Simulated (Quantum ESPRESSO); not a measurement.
## CdSe: electronic free energy of the static lattice less the lowest against volume, fitted and tested on a withheld row

System: CdSe, 1 Cd and 1 Se in the cell, space group F-43m. From the study “Grüneisen parameters and expansion of CdSe (F-43m)”.

Method: DFT LDA, scalar-relativistic, plane waves, GBRV ultrasoft pseudopotentials (Quantum ESPRESSO 7.5). Settings shared by all rows: cutoff 40 Ry, 10×10×10 k-mesh, Gaussian occupations, smearing width 0.002 Ry, SCF threshold 1.00e-12 Ry. The printed pressures lie 0.23 GPa below −dE/dV of the same runs on average, in a series that spans 4.4 GPa: energy and stress disagree, as they do when the basis is incomplete, so the pressures are not converged. The supercell is 7.1 Å across at its narrowest and was not tested against a larger one: only its own wavevectors are exact, and acoustic branches between them, with the entropy at low temperature, can be off.

Each row is one run; the cell is scaled evenly and the fractional positions agree within 0.0002.

The table, with one value held back (times on 8 MPI ranks of Intel Xeon at 2.70GHz, shared host):

| volume (Å³/atom) | electronic free energy of the static lattice less the lowest (meV/atom) | time |
| --- | --- | --- |
| 26.387 | ? | 6.2 s |
| 26.795 | 1.39 | 6 s |
| 27.203 | 0.00 | 7.5 s |
| 27.611 | 0.84 | 6.8 s |
| 28.019 | 3.69 | 6.5 s |
| 28.563 | 10.44 | 7.2 s |

Fit the rows given and predict the electronic free energy of the static lattice less the lowest at volume = 26.387 Å³/atom.

**Law.** Energy against volume follows the Birch–Murnaghan form, which is a polynomial in the Eulerian strain: second order (which fixes B′ at 4), a parabola in t = (V/27.611)^(−2/3) − 1. In symbols, E = c0 + c1 t + c2 t², with electronic free energy of the static lattice less the lowest in meV/atom.

**Fit.** Least squares on 5 rows gives c0 = 0.8301, c1 = -189.688 and c2 = 10756.4.

| volume (Å³/atom) | t | computed | fit | computed − fit |
| --- | --- | --- | --- | --- |
| 26.795 | 0.020201 | 1.39 | 1.388 | 0.002 |
| 27.203 | 0.0099741 | 0.00 | 0.008 | -0.008 |
| 27.611 | 0 | 0.84 | 0.830 | 0.010 |
| 28.019 | -0.0097314 | 3.69 | 3.695 | -0.005 |
| 28.563 | -0.022345 | 10.44 | 10.439 | 0.001 |

The slope vanishes at t = 0.008817, so the minimum lies at V = 27.611 × (1 + t)^(−3/2) = 27.25 Å³/atom. There B = V d²E/dV² = (4/9)(1 + t)² (d²E/dt²) / V = 57.2 GPa.

**Prediction.** At volume = 26.387 Å³/atom, t = 0.03069, so the law predicts 5.140 meV/atom. The computed value is 5.20 meV/atom, 0.060 above the prediction. The row lies beyond the fitted rows, so this is an extrapolation. The miss is 9.7 times the rms residual of the fit, 0.006.

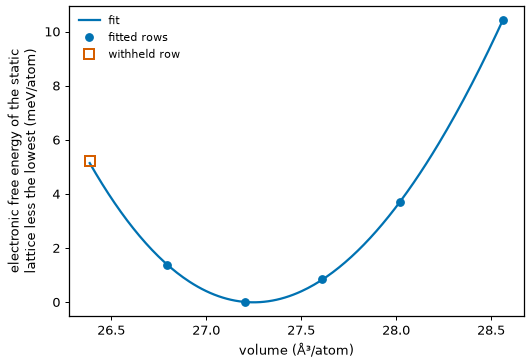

The rows, the fitted law and the withheld row.

[Hosts, paths, dates, database ids (printed as entryN), source tags and the programs' standing remarks are cut or masked in the printed files.]

[A step with changed settings may run another functional than the one named; its input shows which.]
